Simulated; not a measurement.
# AlBH+ (singlet): trial inputs and their diagnosis

2 inputs are run for AlBH+ (singlet) as typed; the log has to tell whether the result can be used and what must change.

Method: the settings change from run to run; program: unnamed code, Gaussian basis.

18 further runs of the same task are left out: 3 that didn't finish, 15 set aside as unsound or not needed. Runs told in other sessions of the task aren't counted.

**1. The system**

The geometry is a PBE0/def2-TZVP stationary point (not a proven minimum) of the parent state, kept for this charge and spin.

3 atoms, charge 1, spin multiplicity 1.

Atoms are counted from 1 here; the program's logs count them from 0.

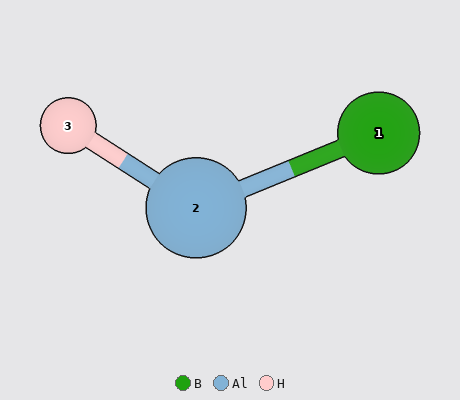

The geometry (boron green, aluminium light blue, hydrogen pink); atoms are numbered from 1 in the order of the file.

Coordinates:

```csv
atom,x (Å),y (Å),z (Å)
B1,0.00000,-0.13880,1.51592
Al2,0.00000,0.09681,-0.54733
H3,0.00000,-1.10266,-1.60815
```

**2. Try 1**

The input, in.yaml:

```yaml
crystal:
  periodic: [false, false, false]
  atoms:
    - {symbol: B, position_ang: [0.000000, -0.138799, 1.515922]}
    - {symbol: Al, position_ang: [0.000000, 0.096806, -0.547327]}
    - {symbol: H, position_ang: [0.000000, -1.102664, -1.608146]}
basis:
  gaussian: {orbitals: STO-3G}
total_charge: 1
correlation: {active_space: {window: {electrons: 2, orbitals: 2}}}
magnetization: {spin_polarized: true, initial_magnetization: 0}
```

Launch:

```
$ dft run in.yaml --threads 1 --pin off --events-out ev --progress --plain --max-ram 2393MiB
```

Output:

```text
Error: invalid value for `correlation.active_space`: it starts from restricted Hartree–Fock orbitals; set hamiltonian.xc: hf without magnetization.spin_polarized
```

Wall time 0.03 s (1 thread of AMD EPYC 7B13, shared host).

What is wrong: The run was refused. An active space is asked on unrestricted orbitals. To mend it, drop spin_polarized: true.

**3. Try 2**

The input, in.yaml:

```yaml
crystal:
  periodic: [false, false, false]
  atoms:
    - {symbol: B, position_ang: [0.000000, -0.138799, 1.515922]}
    - {symbol: Al, position_ang: [0.000000, 0.096806, -0.547327]}
    - {symbol: H, position_ang: [0.000000, -1.102664, -1.608146]}
basis:
  gaussian: {orbitals: 6-31G}
total_charge: 1
magnetization: {spin_polarized: false}
correlation: {method: ccsd_t, frozen_orbitals: {B: 0}}
accuracy: high
```

Same command.

Output:

```text
Functional definition: HF
  name "HF"
  cite "Fock, Z. Phys. 61, 126 (1930) doi:10.1007/BF01340294"
  parent pbe
  exchange = exact_x
  correlation = 0
Error: "frozen_orbitals" has no count for Al
```

Run time: 0.06 s. Hardware: 1 thread of AMD EPYC 7B13, shared host.

Diagnosis: The run was refused. The frozen-orbital counts are incomplete or too large. Cure: leave frozen_orbitals out, or give each element a count that its core has.

**4. How the runs ended**

```csv
try,level,ended,cause,time
1,"CASSCF(2,2)/STO-3G",refused,an active space is asked on unrestricted orbitals,0.03 s
2,CCSD(T) on RHF/6-31G,refused,the frozen-orbital counts are incomplete or too large,0.06 s
```

2 refused.
